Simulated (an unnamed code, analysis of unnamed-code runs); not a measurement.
# Migration in Be2C (Fm-3m): Na_i hop between interstitial places, charge +1, part 2 of 2

How high is the barrier when Na changes place in Be2C (Fm-3m)? The case: Na_i hop between interstitial places, charge +1, in a cell of 48 host atoms with 1 Na put in.

unnamed code; plane-wave PAW DFT, PBE; nudged elastic band between two relaxed defect structures at fixed charge in a uniform background.

So far: The structure; Relaxation of the start point, charge +1; Relaxation of the end point, charge +1.

## (4) Nudged elastic band, charge +1

5 movable images are laid between the ends on straight lines. Each image feels the true force across the path and a spring force along it. The highest image is set to climb to the top of the path.

This step: plane-wave PAW DFT, PBE; nudged elastic band between two relaxed defect structures at fixed charge in a uniform background.

qp1.neb/input.yaml reads:

```yaml
crystal:
  lattice:
    - [-4.32839412, 4.32839412, 4.32839412]
    - [4.32839412, -4.32839412, 4.32839412]
    - [4.32839412, 4.32839412, -4.32839412]
  atoms:
    - { symbol: Be, position: [-0.00270271, -0.00285834, 0.25052508] }
    - { symbol: Be, position: [-0.00273117, 0.25088389, -0.0032446] }
    - { symbol: Be, position: [0.00296028, 0.49995653, 0.75335231] }
    - { symbol: Be, position: [0.00296913, 0.75375771, 0.49959877] }
    - { symbol: Be, position: [0.25105002, -0.00290036, -0.00328226] }
    - { symbol: Be, position: [0.24634794, 0.2462016, 0.74867768] }
    - { symbol: Be, position: [0.22891297, 0.49986632, 0.49958259] }
    - { symbol: Be, position: [0.24635028, 0.74902913, 0.24580905] }
    - { symbol: Be, position: [0.50013251, 0.00284441, 0.75341632] }
    - { symbol: Be, position: [0.50017493, 0.22882975, 0.49961043] }
    - { symbol: Be, position: [0.50016087, 0.50006544, 0.22848222] }
    - { symbol: Be, position: [0.50010239, 0.75372967, 0.00242503] }
    - { symbol: Be, position: [0.75387427, 0.00279036, 0.49958958] }
    - { symbol: Be, position: [0.7491962, 0.24618049, 0.24582115] }
    - { symbol: Be, position: [0.75392102, 0.49998487, 0.0024584] }
    - { symbol: Be, position: [0.77131007, 0.77113403, 0.77074562] }
    - { symbol: Be, position: [0.0029706, 0.00280869, 0.74865543] }
    - { symbol: Be, position: [-0.00275432, 0.24615746, 0.4995933] }
    - { symbol: Be, position: [-0.00270138, 0.49998406, 0.24583864] }
    - { symbol: Be, position: [0.00297585, 0.74903686, 0.00244102] }
    - { symbol: Be, position: [0.24636331, -0.00285354, 0.49959889] }
    - { symbol: Be, position: [0.22901665, 0.2287966, 0.22839183] }
    - { symbol: Be, position: [0.24632386, 0.49995659, -0.00324829] }
    - { symbol: Be, position: [0.25105367, 0.75373466, 0.75334267] }
    - { symbol: Be, position: [0.50011217, -0.00289015, 0.24580961] }
    - { symbol: Be, position: [0.50013702, 0.24623257, -0.00321157] }
    - { symbol: Be, position: [0.50015313, 0.49996133, 0.77077457] }
    - { symbol: Be, position: [0.50007537, 0.77114562, 0.49964803] }
    - { symbol: Be, position: [0.74917869, 0.00279784, 0.00243662] }
    - { symbol: Be, position: [0.75391027, 0.25090216, 0.75339448] }
    - { symbol: Be, position: [0.77125925, 0.49994226, 0.49956412] }
    - { symbol: Be, position: [0.75391974, 0.75376435, 0.25052868] }
    - { symbol: C, position: [0.000131, -3.271e-05, -0.00041358] }
    - { symbol: C, position: [8.983e-05, 0.2499488, 0.74958826] }
    - { symbol: C, position: [0.0001234, 0.49996288, 0.49959754] }
    - { symbol: C, position: [0.00012711, 0.74997082, 0.2495868] }
    - { symbol: C, position: [0.2501197, -3.58e-05, 0.74958794] }
    - { symbol: C, position: [0.2454663, 0.24536081, 0.49959703] }
    - { symbol: C, position: [0.24550245, 0.49996809, 0.24494874] }
    - { symbol: C, position: [0.2501069, 0.74994735, -0.00043286] }
    - { symbol: C, position: [0.50011755, -2.392e-05, 0.49959487] }
    - { symbol: C, position: [0.50010391, 0.24532609, 0.24497244] }
    - { symbol: C, position: [0.50013445, 0.49997127, -0.0003976] }
    - { symbol: C, position: [0.50012151, 0.7546108, 0.75422078] }
    - { symbol: C, position: [0.75011885, -5.112e-05, 0.24958036] }
    - { symbol: C, position: [0.75010927, 0.24997331, -0.00039511] }
    - { symbol: C, position: [0.75473381, 0.49995506, 0.75421424] }
    - { symbol: C, position: [0.75474659, 0.75458321, 0.49957687] }
    - { symbol: Na, position: [0.50010278, 0.49997392, 0.49960376] }
total_charge: 1
basis:
  ecutwfc: 420
  xc_grid: 2
hamiltonian:
  xc: pbe
kpoints:
  mp_grid: { grid: [1, 1, 1] }
scf:
  occupations: { method: fixed }
  max_iter: 80
output:
  forces: true
neb:
  images: 5
  f_tol: 0.03
  climbing: true
  initial_path: linear
  max_iterations: 45
  order_check: false
  final_atoms:
    - { symbol: Be, position: [0.00481531, -0.01887932, 0.25191176] }
    - { symbol: Be, position: [0.00473951, 0.25228567, -0.01926859] }
[... 4 atom lines left out ...]
    - { symbol: Be, position: [0.27595891, 0.52348335, 0.52309901] }
[... 2 atom lines left out ...]
    - { symbol: Be, position: [0.50761925, 0.25229878, 0.50569297] }
[... 7 atom lines left out ...]
    - { symbol: Be, position: [0.00478923, 0.25229329, 0.523105] }
    - { symbol: Be, position: [0.00483037, 0.52348881, 0.2519265] }
[... 2 atom lines left out ...]
    - { symbol: Be, position: [0.27596777, 0.2523279, 0.2519101] }
[... 4 atom lines left out ...]
    - { symbol: Be, position: [0.50763572, 0.50137443, 0.75478543] }
    - { symbol: Be, position: [0.50763053, 0.75515765, 0.50099275] }
[... 9 atom lines left out ...]
    - { symbol: C, position: [0.25939365, 0.25229558, 0.5065437] }
    - { symbol: C, position: [0.25940329, 0.50691746, 0.25193614] }
[... 9 atom lines left out ...]
    - { symbol: Na, position: [0.0047806, 0.25227675, 0.25192741] }
```

Run with:

```
> dft run input.yaml --threads 4 --pin off --max-ram 7536MiB --backend cpu --events-out ev --progress --plain --runs-dir out
```

Numbers of over 12 decimals in the logs are rounded to 6 here.

The log of the run:

```text
[...]
Warning: neb: disabling space-group detection — the band's intermediate images generally break the endpoint symmetry, so no spatial operation reduces the k-mesh or symmetrises the density, except that a semilocal band can use its path's symmetry ahead of [...]
[...]
parallel-image band execution: 4 concurrent image workers
NEB image 0
Crystal: 49 atoms, lattice volume = 324.370 Å³
Basis set: ecut = 420 eV, 6363 PW (Γ), exchange–correlation on 108×108×108 points (8 copies of the dense FFT grid, shifted against one another)
Bands: 117, of which v1, the nominal top of the filled ones, is band 68 counted from 1 (67 counted from 0)
Symmetry: 1 space group operations
k-points: 1
[...]
SCF iter   1: F=—  HF=-8479.562848 eV  |F-HF|=—  |Δ(HF+E_count)|=         —  Δρ=1.08e-2  dr2=7.00e-1  ethr=1.77e-3  ⟨swp⟩=5.0  Hψ=447  notcnv=0  defer=46
[...]
SCF iter   7: F=-8479.352145 eV  HF=-8479.352145 eV  |F-HF|=6.40e-9  |Δ(HF+E_count)|=   4.39e-7  Δρ=3.13e-6  dr2=2.85e-8  ethr=7.35e-11  ⟨swp⟩=5.0  Hψ=322  notcnv=0
SCF 1 converged in 7 iterations: F = -8479.352145 eV  dr2 = 2.85e-8
[...]
NSCF: frozen V_eff on 1 k-points
NEB image 6
SCF iter   1: F=—  HF=-8479.562801 eV  |F-HF|=—  |Δ(HF+E_count)|=         —  Δρ=1.08e-2  dr2=7.00e-1  ethr=1.77e-3  ⟨swp⟩=5.0  Hψ=447  notcnv=0  defer=46
[...]
SCF iter   7: F=-8479.352143 eV  HF=-8479.352143 eV  |F-HF|=6.71e-9  |Δ(HF+E_count)|=   4.33e-7  Δρ=3.14e-6  dr2=2.75e-8  ethr=7.35e-11  ⟨swp⟩=5.0  Hψ=321  notcnv=0
SCF 2 converged in 7 iterations: F = -8479.352143 eV  dr2 = 2.75e-8
[...]
NEB end point (image 0): max|allowed force component| = 3.640e-3 eV/Å (the criterion of neb.relax_end_points is 1.000e-2)
NEB end point (image 6): max|allowed force component| = 7.973e-3 eV/Å (the criterion of neb.relax_end_points is 1.000e-2)
NEB image 1
SCF iter   1: F=—  HF=-8476.313823 eV  |F-HF|=—  |Δ(HF+E_count)|=         —  Δρ=1.16e-2  dr2=7.67e-1  ethr=1.77e-3  ⟨swp⟩=4.0  Hψ=440  notcnv=0  defer=46
[...]
SCF iter   7: F=-8476.102616 eV  HF=-8476.102616 eV  |F-HF|=6.78e-9  |Δ(HF+E_count)|=   5.83e-7  Δρ=3.80e-6  dr2=5.15e-8  ethr=7.35e-11  ⟨swp⟩=4.0  Hψ=398  notcnv=0
SCF 3 converged in 7 iterations: F = -8476.102616 eV  dr2 = 5.15e-8
NEB image 2
SCF iter   1: F=—  HF=-8466.896231 eV  |F-HF|=—  |Δ(HF+E_count)|=         —  Δρ=1.89e-2  dr2=1.84e0  ethr=1.77e-3  ⟨swp⟩=4.0  Hψ=445  notcnv=0  defer=46
[...]
SCF iter   8: F=-8466.422148 eV  HF=-8466.422148 eV  |F-HF|=5.46e-9  |Δ(HF+E_count)|=   3.53e-8  Δρ=2.51e-6  dr2=2.20e-8  ethr=7.35e-11  ⟨swp⟩=5.0  Hψ=307  notcnv=0
SCF 4 converged in 8 iterations: F = -8466.422148 eV  dr2 = 2.20e-8
NEB image 3
SCF iter   1: F=—  HF=-8666.534723 eV  |F-HF|=—  |Δ(HF+E_count)|=         —  Δρ=2.87e-1  dr2=1.63e3  ethr=1.77e-3  ⟨swp⟩=7.0  Hψ=525  notcnv=0  defer=46
[...]
SCF iter  10: F=-8459.242581 eV  HF=-8459.242581 eV  |F-HF|=1.84e-8  |Δ(HF+E_count)|=   4.83e-7  Δρ=3.83e-6  dr2=5.41e-8  ethr=7.35e-11  ⟨swp⟩=4.0  Hψ=395  notcnv=0
SCF 5 converged in 10 iterations: F = -8459.242581 eV  dr2 = 5.41e-8
NEB image 4
SCF iter   1: F=—  HF=-8466.898141 eV  |F-HF|=—  |Δ(HF+E_count)|=         —  Δρ=1.89e-2  dr2=1.84e0  ethr=1.77e-3  ⟨swp⟩=4.0  Hψ=445  notcnv=0  defer=46
[...]
SCF iter   8: F=-8466.424809 eV  HF=-8466.424809 eV  |F-HF|=5.04e-9  |Δ(HF+E_count)|=   3.46e-8  Δρ=2.51e-6  dr2=2.16e-8  ethr=7.35e-11  ⟨swp⟩=5.0  Hψ=321  notcnv=0
SCF 6 converged in 8 iterations: F = -8466.424809 eV  dr2 = 2.16e-8
NEB image 5
SCF iter   1: F=—  HF=-8476.315367 eV  |F-HF|=—  |Δ(HF+E_count)|=         —  Δρ=1.16e-2  dr2=7.66e-1  ethr=1.77e-3  ⟨swp⟩=4.0  Hψ=440  notcnv=0  defer=46
[...]
SCF iter   7: F=-8476.104126 eV  HF=-8476.104126 eV  |F-HF|=6.28e-9  |Δ(HF+E_count)|=   5.68e-7  Δρ=3.27e-6  dr2=4.25e-8  ethr=7.35e-11  ⟨swp⟩=5.0  Hψ=329  notcnv=0
SCF 7 converged in 7 iterations: F = -8476.104126 eV  dr2 = 4.25e-8
NEB iter   1: max|band force component| = 2.432e1 eV/Å  barrier→ = 20.1096 eV  barrier← = 20.1096 eV  Δτ_max = 0.1159 Å  (54 SCF iters)
[... from here on, the SCF cycles and remarks between the steps are left out ...]
NEB iter   2: max|band force component| = 1.851e1 eV/Å  barrier→ = 13.9099 eV  barrier← = 13.9099 eV  Δτ_max = 0.2000 Å  (33 SCF iters)
NEB iter   3: max|band force component| = 8.010e0 eV/Å  barrier→ = 6.8813 eV  barrier← = 6.8813 eV  Δτ_max = 0.1674 Å  (35 SCF iters)
NEB iter   4: max|band force component| = 3.057e0 eV/Å  barrier→ = 4.7760 eV  barrier← = 4.7760 eV  Δτ_max = 0.1072 Å  (35 SCF iters)
NEB iter   5: max|band force component| = 6.381e-1 eV/Å  barrier→ = 4.4118 eV  barrier← = 4.4118 eV  Δτ_max = 0.0323 Å  (33 SCF iters)
NEB iter   6: max|band force component| = 2.358e-1 eV/Å  barrier→ = 4.3746 eV  barrier← = 4.3746 eV  CI = image 3  Δτ_max = 0.0104 Å  (33 SCF iters)
NEB iter   7: max|band force component| = 4.320e-2 eV/Å  barrier→ = 4.3604 eV  barrier← = 4.3604 eV  CI = image 3  Δτ_max = 0.0030 Å  (26 SCF iters)
NEB iter   8: max|band force component| = 1.377e-2 eV/Å  barrier→ = 4.3603 eV  barrier← = 4.3603 eV  CI = image 3  Δτ_max = 0.0000 Å  (22 SCF iters)
SCF converged after 4 iterations
Free energy (F): -8474.991890 eV
[...]
Internal energy: -8474.991890 eV  (E = F + TS)
E sigma→0 (E₀):  -8474.991890 eV
Fermi energy:    10.057809 eV
[...]
--- Forces (eV/Å), atoms counted from 1 ---
  atom   1  Be     0.00139972    -0.00030763    -0.00170700
  atom   2  Be     0.00185076    -0.00245154    -0.00102219
  [... 4 atoms left out ...]
  atom   7  Be     0.00076720     0.00735294    -0.00737596
  [... 10 atoms left out ...]
  atom  18  Be    -0.00188757    -0.00085822    -0.00232484
  atom  19  Be    -0.00135474    -0.00175514    -0.00044917
  [... 2 atoms left out ...]
  atom  22  Be    -0.00014638    -0.00920637     0.00911165
  [... 4 atoms left out ...]
  atom  27  Be    -0.00187231     0.00235412     0.00090487
  [... 10 atoms left out ...]
  atom  38  C      0.00366197     0.00056103    -0.00066792
  atom  39  C     -0.00350941    -0.00037087     0.00038346
  [... 9 atoms left out ...]
  atom  49  Na    -0.00056108     0.00080564    -0.00086608
  max |Σ_I F_I| component: 2.74e-6 eV/Å
--- Band table (eV) ---
[...]
this run last wrote the band of iteration 8 to <dir>
--- NEB band (7 images, 8 band iterations, 271 SCF iterations) ---
  forward barrier  = 4.360255 eV
  backward barrier = 4.360254 eV
  climbing image's point = of an order that was not read
  energies are F+E_penalty+E_count in eV, relative to image 0
  image     s (Å)  Δ vs image 0  max|band force component| (eV/Å)
      0    0.0000      0.000000                                 —
      1    0.6730      1.006175                          8.279e-3
      2    1.3460      3.177352                          1.374e-2
  *   3    2.0190      4.360255                          9.210e-3
      4    2.6921      3.177180                          1.377e-2
      5    3.3652      1.005902                          8.242e-3
      6    4.0382      0.000002                                 —
  climbing-image geometry (image 3):
  cell:  # Å, volume = 324.3698 Å³
    - [-4.32839412, 4.32839412, 4.32839412]
    - [4.32839412, -4.32839412, 4.32839412]
    - [4.32839412, 4.32839412, -4.32839412]
  atoms:
    - { symbol: Be, position: [0.009123, -0.002102, 0.264696] }
    - { symbol: Be, position: [0.009051, 0.265065, -0.002519] }
    - { symbol: Be, position: [-0.003315, 0.497740, 0.748518] }
    - { symbol: Be, position: [-0.003299, 0.748895, 0.497385] }
    - { symbol: Be, position: [0.252450, -0.022260, -0.022623] }
    - { symbol: Be, position: [0.252453, 0.243204, 0.764545] }
    - { symbol: Be, position: [0.252456, 0.576767, 0.576675] }
    - { symbol: Be, position: [0.252453, 0.764881, 0.242820] }
    - { symbol: Be, position: [0.508207, 0.004647, 0.753138] }
    - { symbol: Be, position: [0.495786, 0.241229, 0.508029] }
    - { symbol: Be, position: [0.495858, 0.508468, 0.240884] }
    - { symbol: Be, position: [0.508224, 0.753510, 0.004287] }
    - { symbol: Be, position: [0.752437, 0.000892, 0.500526] }
    - { symbol: Be, position: [0.758955, 0.251911, 0.251546] }
    - { symbol: Be, position: [0.752472, 0.500909, 0.000544] }
    - { symbol: Be, position: [0.745953, 0.745410, 0.745045] }
    - { symbol: Be, position: [-0.003315, -0.001242, 0.747236] }
    - { symbol: Be, position: [0.009059, 0.243803, 0.510643] }
    - { symbol: Be, position: [0.009114, 0.511033, 0.243489] }
    - { symbol: Be, position: [-0.003301, 0.747619, -0.001616] }
    - { symbol: Be, position: [0.252453, -0.012618, 0.508702] }
    - { symbol: Be, position: [0.252457, 0.175530, 0.174810] }
    - { symbol: Be, position: [0.252455, 0.509062, -0.013020] }
    - { symbol: Be, position: [0.252453, 0.774514, 0.774141] }
    - { symbol: Be, position: [0.508208, 0.003374, 0.254138] }
    - { symbol: Be, position: [0.508222, 0.254526, 0.003004] }
    - { symbol: Be, position: [0.495850, 0.487198, 0.754039] }
    - { symbol: Be, position: [0.495795, 0.754374, 0.486828] }
    - { symbol: Be, position: [0.758954, 0.006856, 0.006477] }
    - { symbol: Be, position: [0.752433, 0.251358, 0.750975] }
    - { symbol: Be, position: [0.745955, 0.500356, 0.499978] }
    - { symbol: Be, position: [0.752476, 0.751380, 0.250996] }
    - { symbol: C, position: [0.002012, -0.000775, -0.001160] }
    - { symbol: C, position: [-0.004036, 0.247889, 0.747517] }
    - { symbol: C, position: [0.002013, 0.502603, 0.502240] }
    - { symbol: C, position: [-0.004000, 0.747906, 0.247533] }
    - { symbol: C, position: [0.252453, -0.003452, 0.755334] }
    - { symbol: C, position: [0.252456, 0.218654, 0.533318] }
    - { symbol: C, position: [0.252454, 0.533608, 0.218211] }
    - { symbol: C, position: [0.252454, 0.755715, -0.003810] }
    - { symbol: C, position: [0.508910, 0.004361, 0.503987] }
    - { symbol: C, position: [0.502901, 0.249669, 0.249284] }
    - { symbol: C, position: [0.508946, 0.504381, 0.004008] }
    - { symbol: C, position: [0.502898, 0.753046, 0.752683] }
    - { symbol: C, position: [0.754129, 0.003597, 0.249953] }
    - { symbol: C, position: [0.754126, 0.250344, 0.003241] }
    - { symbol: C, position: [0.750781, 0.501923, 0.748280] }
    - { symbol: C, position: [0.750783, 0.748672, 0.501571] }
    - { symbol: Na, position: [0.252455, 0.376131, 0.375764] }
```

Elapsed: 57 s, on 4 threads of Arm Neoverse V2, shared host; peak memory 1.1 GiB; 2.5 min of CPU time.

Images along the path:

```
image  path (Å)  energy (eV)    Na49: x, y, z (Å)
    0     0.000       0.0000  2.162, 2.163, 2.166
    1     0.673       1.0062  2.162, 1.907, 1.910
    2     1.346       3.1774  2.162, 1.531, 1.534
    3     2.019       4.3603  2.162, 1.091, 1.094
    4     2.692       3.1772  2.162, 0.651, 0.655
    5     3.365       1.0059  2.162, 0.276, 0.279
    6     4.038       0.0000  2.162, 0.019, 0.022
```

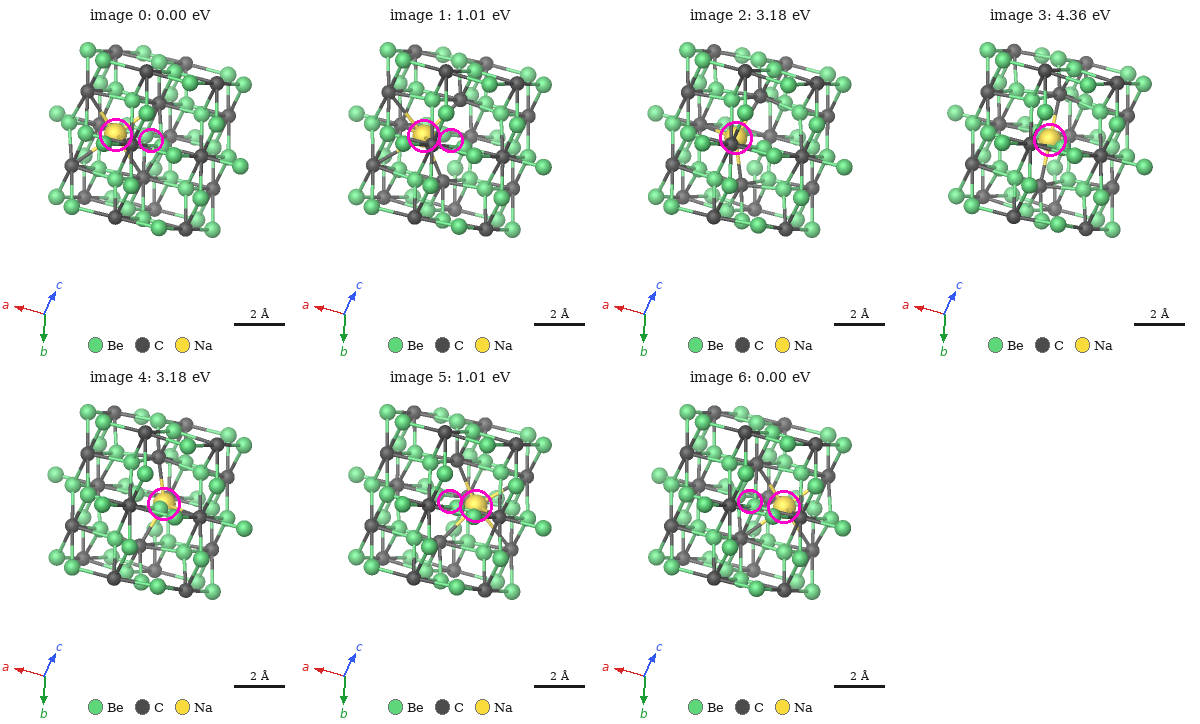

Images along the path; Na49 is ringed. A ring with no atom in it marks the middle of the ideal hop.

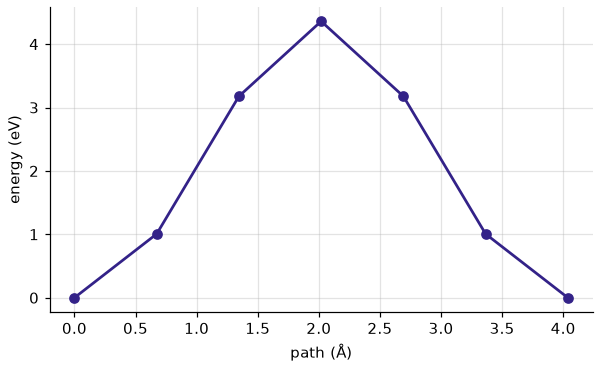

Energy along the path.

Read from the output:

* free energy: -8474.9919 eV
* barrier forward: 4.360 eV
* barrier backward: 4.360 eV
* end less start: 1.82e-6 eV
* hop length: 3.032 Å

Track of the atom that was set to move:

```
image  x (Å)  y (Å)  z (Å)  nearest neighbour  distance (Å)
    0  2.162  2.163  2.166                 Be         2.033
    1  2.162  1.907   1.91                 Be         1.937
    2  2.162  1.531  1.534                 Be         1.802
    3  2.162  1.091  1.094                 Be         1.738
    4  2.162  0.651  0.655                 Be         1.802
    5  2.162  0.276  0.279                 Be         1.937
    6  2.162  0.019  0.022                 Be         2.033
```

The band met its tolerance of 0.03 eV/Å after 8 iterations, with image 3 on top (the start counts as 0). Na49, which moves farthest between the ends, has 8 Be at 2.03 Å and 6 C at 2.20 Å nearest at the start and 2 Be at 1.74 Å and 2 C at 1.93 Å at the top.

## (5) Results

```
barrier forward                         : 4.36 eV
barrier backward                        : 4.36 eV
end less start                          : 0.00 eV
hop length                              : 3.03 Å
band iterations, as the log counts them : 8
```

In words: The top of the band lies 4.36 eV above the start and 4.36 eV above the end, which are alike in energy and neighbours. With an assumed prefactor of 1e13 per second it gives one hop a second along this one path at about 1690 K; whether such hops link up through the crystal wasn't checked. At the top Na49 stands 1.74 Å from its nearest Be, 0.29 Å closer than at the start. The order of the top as a saddle was not checked for all atoms, so a bent path could be lower. No image-charge correction is applied; it largely cancels along a path if the charge stays localised alike. Limits: sampling at the zone centre alone can move energies of charged and open-shell states by tenths of an eV or more in cells of this size; periodic copies of the defect are only 7.5 Å apart.

[Logs are printed without paths, hosts, clocks, repeated set-up lines and the standing remarks that a program may print on its own settings, such as how far it seeks lower states.]

[Hosts, paths, dates, database ids (printed as entryN), source tags and the programs' standing remarks are cut or masked in the printed files.]
